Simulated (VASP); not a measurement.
# LaCo₂B₂ seen along its three axes

LaCo₂B₂ (space group I4/mmm, No. 139), a = 3.714 Å and c = 10.142 Å. Cell and atoms were relaxed with r²SCAN+U with rVV10 dispersion in VASP.

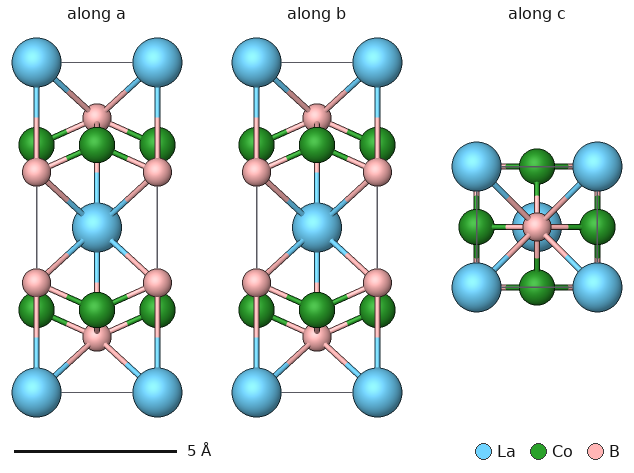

Down c the outline of the cell is a square, 3.71 Å on a side. The other two views show the cell's height c = 10.14 Å.

Atoms that lie behind one another merge in such a view: the 27 balls drawn show at 17 places down a, 17 places down b and 9 places down c.

Measured cost: 8.8 min on 8 MPI ranks of Intel Xeon Platinum 8259CL at 2.50GHz (Skylake/Cascade Lake), shared host (VASP, cell relaxation, r2SCAN+U+rVV10, spin-polarised, LaCo2B2, 5 atoms, k-mesh 7×7×7, cutoff 420 eV).
